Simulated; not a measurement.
**Single-point calculation, with input and output: CH$_{5}$BrSi$_{2}$**

- system: CH$_{5}$BrSi$_{2}$
- method: RKS wB97M-V/aug-cc-pVTZ

Some settings of this run were made unusual or wrong on purpose. The geometry comes from this level: PBE0-D4/def2-TZVP.

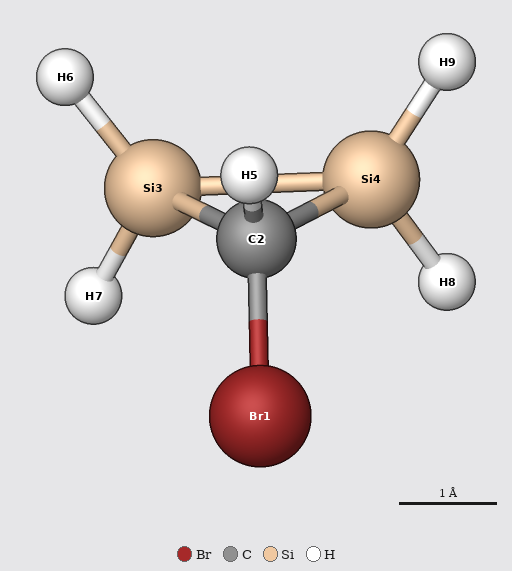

Fig. 1: The input geometry (ball-and-stick view, seen at a tilt; atoms are numbered from 1 in the order of the input). Bond lengths as drawn: Br–C 1.93 Å, C–H 1.09 Å, C–Si 1.90 Å, H–Si 1.48 Å and Si–Si 2.26 Å.

**Input**
```yaml
crystal:
  periodic: [false, false, false]
  atoms:
    - {symbol: Br, position_ang: [-0.809777, -0.653392, -2.347544]}
    - {symbol: C, position_ang: [-0.581459, 0.249848, -0.661365]}
    - {symbol: Si, position_ang: [1.151780, 0.584495, 0.040945]}
    - {symbol: Si, position_ang: [-0.440223, -0.729787, 0.960244]}
    - {symbol: H, position_ang: [-1.257723, 1.101428, -0.615233]}
    - {symbol: H, position_ang: [1.436353, 1.982468, 0.442560]}
    - {symbol: H, position_ang: [2.261549, -0.065502, -0.690006]}
    - {symbol: H, position_ang: [-0.319164, -2.195332, 0.799251]}
    - {symbol: H, position_ang: [-1.352736, -0.320525, 2.054050]}
basis:
  gaussian: {orbitals: aug-cc-pVTZ, final_grid: {core_spheres: 1, valence_spheres: 1, degree: 5}}
hamiltonian: {xc: {name: wB97M-V}}
```

Run as:
```bash
dft run in.yaml --threads 4 --pin off --events-out ev --progress --plain --max-ram 10444MiB
```

**What the program printed**
```
Functional definition: wB97M-V
  name "wB97M-V"
  cite "Mardirossian & Head-Gordon, J. Chem. Phys. 144, 214110 (2016) doi:10.1063/1.4952647"
  cite "Becke, J. Chem. Phys. 107, 8554 (1997) doi:10.1063/1.475007"
  cite "Vydrov & Van Voorhis, J. Chem. Phys. 133, 244103 (2010) doi:10.1063/1.3521275"
  # Of w^i u^j: cxij and so on, Table III.
  parameter omega = 0.3/bohr
  parameter cx = 0.15
  parameter cx01 = 1.007
  parameter cx10 = 0.259
  parameter css00 = 0.443
  parameter css04 = -1.437
  parameter css10 = -4.535
  parameter css20 = -3.390
  parameter css43 = 4.278
  parameter cos00 = 1.000
  parameter cos10 = 1.358
  parameter cos20 = 2.924
  parameter cos21 = -8.812
  parameter cos60 = -1.390
  parameter cos61 = 9.142
  parameter b = 6.0
  parameter c = 0.01
  gx(w, u) = 1 - cx + cx01*u + cx10*w
  gss(w, u) = css00 + css04*u^4 + css10*w + css20*w^2 + css43*w^4*u^3
  gos(w, u) = cos00 + cos10*w + (cos20 + cos21*u)*w^2 + (cos60 + cos61*u)*w^6
  exchange = spin_sum(e_x_unif_sr(omega)*gx(b97_w, b97_u_x)) + cx*exact_x_sr(omega) + exact_x_lr(omega)
  correlation = spin_sum(e_c_pw_mod_same_spin*gss(b97_w, b97_u_same))
      + integral(e_c_pw_mod_opposite_spin*gos(b97_w_opposite, b97_u_opposite)) + vv10(b, c)
1653 factors; their error is unknown
550 factors; integrals over basis functions are off by at most 1.8e-5 eV
mean field evaluation 1: about -86911.9494 eV, gradient 3.6e1 eV
mean field evaluation 2: about -86911.8922 eV, gradient 3.5e1 eV
mean field evaluation 4: about -86914.9772 eV, gradient 8.7e-1 eV
mean field evaluation 8: about -86894.8762 eV, gradient 1.9e1 eV
mean field evaluation 16: about -86895.2554 eV, gradient 7.4e-4 eV
mean field -86895.25538060 eV, -3193.3417355176 hartree, gradient 4.2e-5 eV, S^2 0.000000; 0 other end points of the search recorded, 0 dependent functions left out
reference -86895.25555733 eV, -3193.3417420122 hartree; 37, 37 occupied and 283, 283 virtual orbitals, 1653 factors
Total energy: -86895.25555733 eV, -3193.3417420122 hartree
```

**What the run reported**

```tsv
quantity	value
outcome	converged
total energy	−86895.2556 eV
SCF solution under orbital rotations	stable
hardware	4 threads of Arm Neoverse V1, 23 GiB of memory available, shared host
wall time	22 s (CPU time 82 s)
peak memory	1.8 GiB
```

This input holds a deliberate fault: grid. The run converged all the same; its numbers are those of the faulty input and shouldn't be used.
